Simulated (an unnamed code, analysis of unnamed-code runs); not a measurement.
# V_Al in AlP (F-43m), charge 0, part 2 of 2

Wanted: the geometry of V_Al at charge 0 in AlP (F-43m), and the states that it brings. We take a cell of 64 host atoms with 1 Al taken out.

unnamed code; plane-wave PAW DFT, PBE; relaxation and single points of a defect supercell.

So far: The structure; Relaxation, PBE.

**3. Single point**

Level of this step: plane-wave PAW DFT, PBE; single point of a neutral defect supercell on the structure relaxed with PBE (unnamed code).

Defect states can disperse in a cell of this size, so the energy is taken again at a 2×2×2 shifted mesh, on the relaxed structure. This run also reports how far each state near the gap is spread, and the spin density at the nuclei.

The sampling is now a 2×2×2 shifted mesh.

Contents of q0_M3.point/input.yaml:

```yaml
crystal:
  checkpoint: "../q0_M3.relax_smeared.run"
  host: checkpoint
basis:
  ecutwfc: 420
  xc_grid: 2
hamiltonian:
  xc: pbe
kpoints:
  mp_grid: { grid: [2, 2, 2], shift: [0.5, 0.5, 0.5] }
magnetization:
  spin_polarized: true
  initial_magnetization: 3
  spin_locking: { lock_magnetization: hard }
scf:
  occupations: { method: fermi_dirac, width: 0.01 }
  max_iter: 100
output:
  forces: true
  eigenvalues: true
  charged_corrections:
    epsilon: 8.12
    static_epsilon: 10.38
    defect_position: [0.5, 0.5, 0.5]
  eigenstates: { localisation: true }
  populations: true
  efg: {}
  band_densities: [{ bands: [v1, v1] }, { bands: [c1, c1] }]
  write_density: true
  write_potential: true
  volumetric_format: npy
checkpoint:
  read: "../q0_M3.relax_smeared.run"
  write: "../q0_M3.point.run"
  compress: false
  write_wavefunctions: false
  write_every: 100000
```

Run with:

```
dft run input.yaml --threads 4 --pin off --max-ram 7536MiB --backend cpu --events-out ev --progress --plain --runs-dir out
```

Numbers of over 12 decimals in the logs are rounded to 6 here.

Output:

```text
[...]
Warning: the atoms were moved onto the symmetric positions of the space group found under crystal.symmetry.tolerance 1.0e-5 (fractional; [...]
Warning: at least one further symmetry operation maps every atom of the structure, as the run holds it, onto an atom to within 2.74e-5 (fractional), and is not used: no operation is sought that the atoms, as the run holds them, miss by more than 2.00e-5, [...]
Warning: checkpoint.read: the run can stay near the saved state's solution: 32 site(s) moved relative to the saved geometry (max |Δs| = 2.448e-6 fractional); [...]
crystal.checkpoint: the structure is that of <dir>, a `relax` run, at its step 5: its result, under pbe at a charge of 0 e; 63 atoms read, 0 with a starting moment; crystal.structure_sha256 for this input is
[...]
Crystal: 63 atoms, lattice volume = 1336.253 Å³
Basis set: ecut = 420 eV, 26001 PW (Γ), exchange–correlation on 150×150×150 points (8 copies of the dense FFT grid, shifted against one another)
Bands: 191, of which v1, the nominal top of the filled ones, is band 127 counted from 1 (126 counted from 0)
Symmetry: 2 space group operations
[...]
k-points: 3 of 8 (time reversal used)
[...]
Starting moments: Σ|m| = 3 μB on 63 of 63 sites; this step starts from the density that it was given
[...]
iter 1 solved again at ethr=2.83e-5 eV; its pass at ethr=3.10e-3 eV (dr2=7.15e-2 eV) is discarded
[...]
SCF iter   7: F=-40879.533208 eV  HF=-40879.533208 eV  |F-HF|=1.85e-8  |Δ(HF+E_count)|=   3.35e-7  Δρ=5.47e-7 (↑4.89e-7 ↓5.47e-7)  dr2=1.67e-8  dr2_m=7.23e-10  M=3.000 μB ∫|m|=3.192 μB  ethr=3.95e-11  ⟨swp⟩=12.8  Hψ=9371  notcnv=0
SCF 1 converged in 7 iterations: F = -40879.533208 eV  dr2 = 1.67e-8
[...]
SCF converged after 7 iterations
Stability checked in part: among states of this total moment the steps that led to this state did not find it unstable. No probe was made; neither looks for a lower state of another moment (fixed_total_moment; see scf.lower_state_search)
Magnetization: 3.0000 μB (128.0000 up, 125.0000 down)
Absolute magnetization: 3.1955 μB (∫|ρ↑−ρ↓|, with the PAW one-centre terms)
[...]
Per-site moments (μB) at R_I (Å): [(6.157516471481708e-5, 0.983244), (-0.000616751, 0.981809), (-0.000616921, 0.981808), [... 60 left out ...]
Free energy (F): -40879.533208 eV
[...]
Internal energy: -40879.533208 eV  (E = F + TS)
E sigma→0 (E₀):  -40879.533208 eV
Fermi energy:    4.790671 (↑ 5.712636, ↓ 4.681303) eV
[...]
--- Forces (eV/Å), atoms counted from 1 ---
  atom   1  Al    -0.00004620    -0.00009821    -0.00009821
  atom   2  Al     0.00258747    -0.00309030     0.00299903
  [... 5 atoms left out ...]
  atom   8  P      0.06680354     0.06679077    -0.06681447
  [... 3 atoms left out ...]
  atom  12  Al    -0.02405377     0.01139542     0.02396930
  [... 6 atoms left out ...]
  atom  19  Al    -0.02406825    -0.02400227    -0.01092148
  [... 11 atoms left out ...]
  atom  31  P      0.06680354    -0.06681447     0.06679077
  [... 2 atoms left out ...]
  atom  34  Al     0.01149786    -0.02402334     0.02399110
  [... 9 atoms left out ...]
  atom  44  Al     0.02413522    -0.01168726     0.02411358
  [... 1 atom left out ...]
  atom  46  P     -0.06654595    -0.06650147    -0.06650147
  [... 3 atoms left out ...]
  atom  50  Al    -0.01107299    -0.02408733    -0.02408733
  atom  51  Al     0.02406212    -0.02406692     0.01170439
  [... 1 atom left out ...]
  atom  53  P     -0.06672553     0.06668460     0.06668460
  [... 10 atoms left out ...]
  max |Σ_I F_I| component: 8.63e-7 eV/Å
--- PAW observables at the nuclei: V_zz in 10²¹ V/m², potentials from the cell's mean, atoms counted from 1 ---
  [... 14 lines on atoms farther from the defect left out ...]
  atom   8  P  V_zz =    +6.913630   η = 0.0001   by run symmetry: allowed
            electrostatic potential = -1492.597431 V   contact ρ = 16021.242047 e/Å³   contact ρ_s (e/Å³): all electrons +1.052846, valence +0.856607
  [... 6 lines on atoms farther from the defect left out ...]
  atom  12  Al V_zz =    +0.465355   η = 0.9210   by run symmetry: allowed
[...]
atom  19  Al V_zz =    +0.466033   η = 0.9176   by run symmetry: allowed
[...]
atom  31  P  V_zz =    +6.913630   η = 0.0001   by run symmetry: allowed
[...]
atom  34  Al V_zz =    +0.465240   η = 0.9217   by run symmetry: allowed
[...]
atom  44  Al V_zz =    +0.465135   η = 0.9232   by run symmetry: allowed
[...]
atom  46  P  V_zz =    +6.906415   η = 0.0000   by run symmetry: allowed
[...]
atom  50  Al V_zz =    +0.465794   η = 0.9194   by run symmetry: allowed
[...]
atom  51  Al V_zz =    +0.464913   η = 0.9237   by run symmetry: allowed
[...]
atom  53  P  V_zz =    +6.910364   η = 0.0001   by run symmetry: allowed
[...]
--- Band table (eV; the first three rows and the last of 6) ---
[...]
[... further k-points left out ...]
--- Löwdin populations: 63 sites ---
  site symbol       q [e]    m [muB]
     0     Al      2.6046    -0.0006
     1     Al      2.6048    -0.0029
  [... 5 atoms left out ...]
     7      P      5.2329     0.5841
  [... 3 atoms left out ...]
    11     Al      2.6141    -0.0036
  [... 6 atoms left out ...]
    18     Al      2.6141    -0.0036
  [... 11 atoms left out ...]
    30      P      5.2329     0.5841
  [... 2 atoms left out ...]
    33     Al      2.6141    -0.0036
  [... 9 atoms left out ...]
    43     Al      2.6141    -0.0036
  [... 1 atom left out ...]
    45      P      5.2331     0.5835
  [... 3 atoms left out ...]
    49     Al      2.6141    -0.0036
    50     Al      2.6141    -0.0036
  [... 1 atom left out ...]
    52      P      5.2330     0.5838
  [... 10 atoms left out ...]
  spilling = 0.007585 (of n_electrons = 253.000000)
--- Band densities, each state counted as filled ---
  window                                       electrons  max residual (eV)  cut levels
  bands: [v1, v1]                    1.000000 + 1.000000             6.0e-5           6
  bands: [c1, c1]                    1.000000 + 1.000000             6.0e-5           6
```

The job ended after 1.8 min (4 threads of Arm Neoverse V2, shared host; peak memory 4.8 GiB; 6.3 min of CPU time).

Under PBE at a 2×2×2 shifted mesh the largest force component on this structure is 0.07 eV/Å.

From eigenstates.tsv, first k-point; energies on the run's zero. The participation number counts the atoms that a state is spread over, of 63; bands count from 0.

```
spin  band  energy (eV)  occupation  participation  largest share on  share
down   119        4.122        1.00           37.0               P22   0.07
down   120        4.122        1.00           37.0               P39   0.07
down   121        4.172        1.00           12.9               P46   0.15
down   122        4.204        1.00           44.9               P29   0.03
down   123        4.428        1.00           43.8               P62   0.04
down   124        4.428        1.00           43.8               P61   0.04
down   125        4.928        0.00            3.5                P8   0.52
down   126        5.241        0.00            5.7               P46   0.36
down   127        5.241        0.00            5.7               P31   0.36
down   128        6.798        0.00           59.2               Al2   0.03
down   129        6.798        0.00           59.2               Al3   0.02
  up   122        4.177        1.00           44.8               P29   0.03
  up   123        4.243        1.00            4.4                P8   0.46
  up   124        4.344        1.00           36.8               P31   0.07
  up   125        4.344        1.00           36.8               P46   0.07
  up   126        4.646        1.00           12.9               P53   0.21
  up   127        4.646        1.00           12.9               P31   0.23
  up   128        6.780        0.00           59.4               Al2   0.03
  up   129        6.780        0.00           59.4               Al3   0.02
  up   130        6.794        0.00           59.3               Al1   0.03
  up   131        7.456        0.00           57.2              Al43   0.02
  up   132        7.458        0.00           58.1              Al41   0.03
```

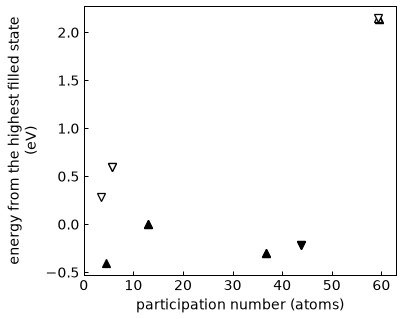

States next to the filling edge at the first k-point: energy against spread. Filled marks are occupied, open marks empty; triangles up and down are the spins.

Under PBE at the first k-point of a 2×2×2 shifted mesh, the highest filled state is spin up, spread over 13 of 63 atoms, and the lowest empty one, 0.28 eV above it, is spin down, spread over 4 of 63 atoms.

Valence electrons by atom (Löwdin), nearest atoms first, with the excess over far atoms of the same element, which can also hold differences between inequivalent host sites (the log counts sites from 0):

```
atom  distance from the centre (Å)  electrons  excess
  P8                          2.44      5.233  -0.095
 P53                          2.44      5.233  -0.095
 P46                          2.44      5.233  -0.095
 P31                          2.45      5.233  -0.095
Al34                          3.88      2.614   0.008
Al19                          3.88      2.614   0.008
Al12                          3.88      2.614   0.008
Al51                          3.88      2.614   0.008
```

The largest moments in the atoms' spheres: P8 0.27, P31 0.27, P53 0.27, P46 0.27, P6 0.03, P30 0.03 μB.

Isotropic hyperfine couplings from the contact spin densities (Fermi contact term with core polarisation, no dipolar part), the largest:

```
atom  isotope  distance from the centre (Å)  contact spin density (e/Å³)  A (MHz)
 P46      31P                          2.44                         1.05     94.3
 P53      31P                          2.44                         1.05     94.2
  P8      31P                          2.44                         1.05     94.2
 P31      31P                          2.45                         1.05     94.2
  P6      31P                          6.00                        0.107      9.6
 P30      31P                          6.00                        0.107      9.6
 P54      31P                          6.00                        0.107      9.6
  P5      31P                          6.00                        0.107      9.6
 P29      31P                          6.01                        0.107      9.6
  P7      31P                          6.00                        0.107      9.6
```

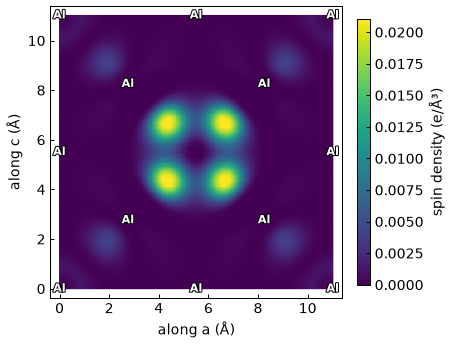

Spin density in the ac plane at fractional y = 0.500, through the centre, with atoms of Al within 0.45 Å of it.

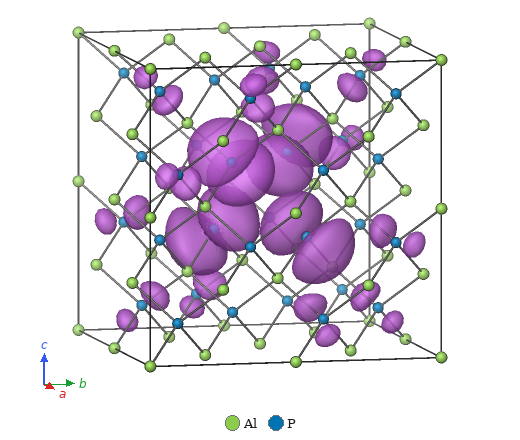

Surface of spin density = 0.0094 e/Å³, which holds about 70 % of the integral of its size. Bonds to atoms that aren't drawn are left out.

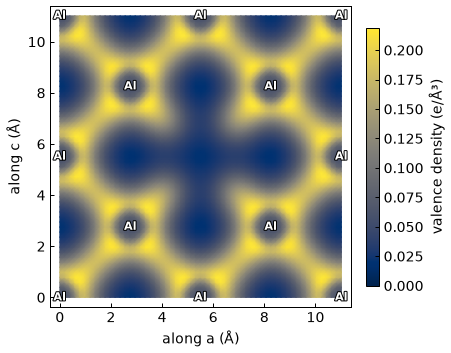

Valence density in the ac plane at fractional y = 0.500, through the centre, with atoms of Al within 0.45 Å of it. It is the smooth field of the valence electrons, not physical close to the nuclei.

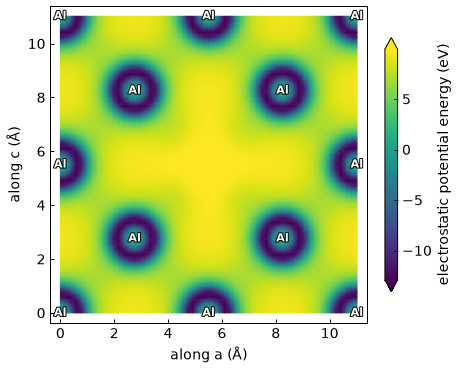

Electrostatic potential energy in the ac plane at fractional y = 0.500, through the centre, with atoms of Al within 0.45 Å of it. With pseudopotentials it is smooth inside the atoms' cores, unlike the true potential.

**4. Summary of results**

- charge: 0
- total moment: 3.00 μB, locked in the input
- energy gained in the first finished relaxation of this state as set up: 0.77 eV, from the randomly displaced start
- largest displacement from the ideal sites: 0.06 Å
- atoms nearest to the centre: P 2.44, P 2.44, P 2.44, P 2.45, Al 3.88, Al 3.88, Al 3.88, Al 3.88, Al 3.88, Al 3.88, Al 3.88, Al 3.88, Al 3.89, Al 3.89 Å
- highest filled state at the first k-point: spin up, spread over 13 of 63 atoms
- lowest empty state at the first k-point: 0.28 eV above it, spin down, spread over 4 of 63 atoms
- largest contact hyperfine coupling: 94 MHz (31P, P46)

**Reading.** At charge 0 the cell relaxes by 0.77 eV from its start (a figure that depends in part on that start) in its first finished relaxation; after the last one (PBE) atoms stand up to 0.06 Å from the ideal sites; at the first k-point the highest filled state is spread over 13 of 63 atoms and the lowest empty one lies 0.28 eV above it. place-levels (PBE) holds charge 0 at 3 μB, and puts (0/−1) at 0.49 eV above the valence top, with a gap of 1.63 eV. The energy fell by 0.771 eV from the randomly displaced start; against the sites as typed, P31 ends farthest off, by 0.06 Å, once the mean shift is taken out. What this leaves open: PBE makes the gap too small and tends to spread out bound carriers.

[Logs are printed without paths, hosts, clocks, repeated set-up lines and the standing remarks that a program may print on its own settings, such as how far it seeks lower states.]

[Hosts, paths, dates, database ids (printed as entryN), source tags and the programs' standing remarks are cut or masked in the printed files.]

[A defect's name tells the site on which it was built; relaxed atoms can leave that site.]

[For some hosts the program warned that the k-mesh of the response run may be too coarse for force constants and the static dielectric constant; such warnings are not shown here.]
